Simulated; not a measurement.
# Ionisation energy and size from O²⁺ to Ne²⁺

How do ionisation energy and radius run along this set of elements? Each needs two runs, the species and its ion; the difference of their energies is the Δ-SCF value.

The numbers are computed with a radial shooting solver on a logarithmic mesh, Libxc functionals (non-relativistic Kohn-Sham, TPSS, spin-unpolarised, spherical densities, point nucleus), except any that are marked as measured or tabulated.

8 further runs of the same task are left out: 7 that didn't finish, 1 set aside as unsound or not needed.

## 1. The atom as given

| Item | Value |
| --- | --- |
| species | O²⁺, F²⁺, Ne²⁺ |
| runs | 6, each species and its next ion |

## 2. O²⁺, [He] 2s2 2p2

The run's settings:

```text
Z 8
configuration [He] 2s2 2p2
relativity non-relativistic
functional tpss,tpss
spin unpolarised
nucleus point
```

The run is started by

```console
$ python run_ks.py task.json out
```

This one command runs every case of the session in turn.

## 3. O³⁺, [He] 2s2 2p1

The run's settings:

```text
Z 8
configuration [He] 2s2 2p1
relativity non-relativistic
functional tpss,tpss
spin unpolarised
nucleus point
```

## 4. F²⁺, [He] 2s2 2p3

The run's settings:

```text
Z 9
configuration [He] 2s2 2p3
relativity non-relativistic
functional tpss,tpss
spin unpolarised
nucleus point
```

## 5. F³⁺, [He] 2s2 2p2

The run's settings:

```text
Z 9
configuration [He] 2s2 2p2
relativity non-relativistic
functional tpss,tpss
spin unpolarised
nucleus point
```

## 6. Ne²⁺, [He] 2s2 2p4

The run's settings:

```text
Z 10
configuration [He] 2s2 2p4
relativity non-relativistic
functional tpss,tpss
spin unpolarised
nucleus point
```

## 7. Ne³⁺, [He] 2s2 2p3

The run's settings:

```text
Z 10
configuration [He] 2s2 2p3
relativity non-relativistic
functional tpss,tpss
spin unpolarised
nucleus point
```

What does the calculation give? Wanted: for each run, species; configuration; Δ-SCF; NIST; −ε(HOMO); its level; widest level; its <r>.

**Answer**, as computed:

```tsv
species	configuration	Δ-SCF (eV)	NIST (eV)	−ε(HOMO) (eV)	its level	widest level	its <r> (bohr)
O²⁺	[He] 2s2 2p2	53.782	54.936 (semi-emp.)	43.226	2p	2s	1.03
F²⁺	[He] 2s2 2p3	60.688	62.708 (semi-emp.)	49.094	2p	2s	0.916
Ne²⁺	[He] 2s2 2p4	67.589	63.423 (exp.)	55.006	2p	2s	0.828
```

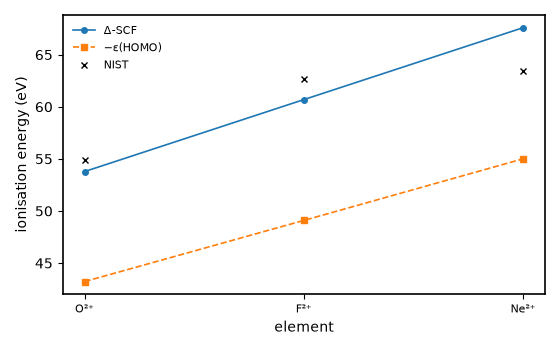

Computed and tabulated ionisation energies along the set.

Reference values: NIST Atomic Spectra Database (exp. measured, semi-emp. semi-empirical, theory a theoretical value adopted there). By these runs, which need not match the measured order, Ne²⁺ holds its electron most tightly (67.589 eV) and O²⁺ least (53.782 eV); the widest outer orbital is the 2s of O²⁺. The Δ-SCF values miss the measured or semi-empirical entries by +0.4 % in the signed mean; the largest miss is +6.6 % (Ne²⁺). For O²⁺, F²⁺, Ne²⁺ the highest level isn't the widest one, so −ε(HOMO) and <r> belong to different orbitals, and Δ-SCF follows the ion's typed configuration. Spin polarisation and multiplet splitting are left out, so open shells lie too high by an amount that depends on their filling.

**Sources of the measured values.**

From NIST Atomic Spectra Database: ionisation energy of Ne²⁺ 63.4233 eV.

Time and hardware: 6 timed runs behind this took 0.04 to 0.05 s of wall time each (median 0.04 s), on one thread (processor not recorded).
